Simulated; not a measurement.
# Atoms in ScF₃

ScF₃ in the cubic space group Pm3̄m; a = 3.973 Å. The picture shows the structure after relaxing cell and atoms with LDA.

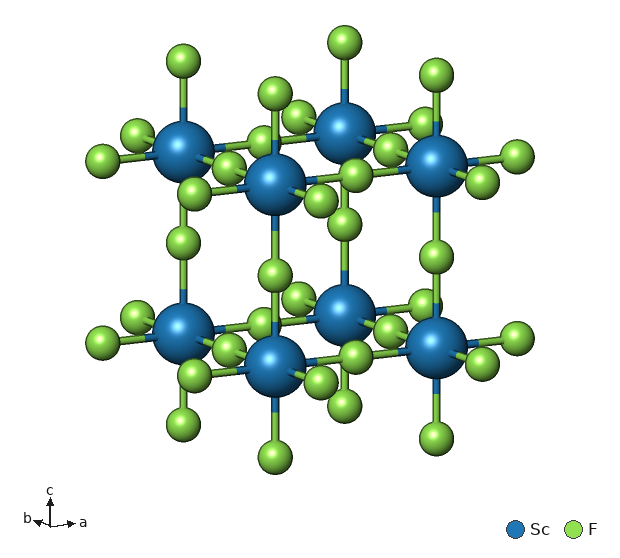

Atoms beyond the cell are drawn where they complete the neighbours of those inside.

## Read from the plot

1. By how many F atoms is Sc surrounded, and in which shape?
2. And seen from F: to which atoms is it bound?
3. Which formula do these two numbers give?

## Answers

1. Six F, at the corners of a regular octahedron, 1.99 Å away.
2. To two Sc.
3. Each Sc has 6 bonds to F and each F has 2 to Sc, so there are 6/2 = 3 F for each Sc: ScF₃.

Measured cost: 9.2 s on 4 threads of Arm Neoverse V2, shared host (cell relaxation, LDA, ScF3, 4 atoms, k-mesh 7×7×7, cutoff 420 eV).
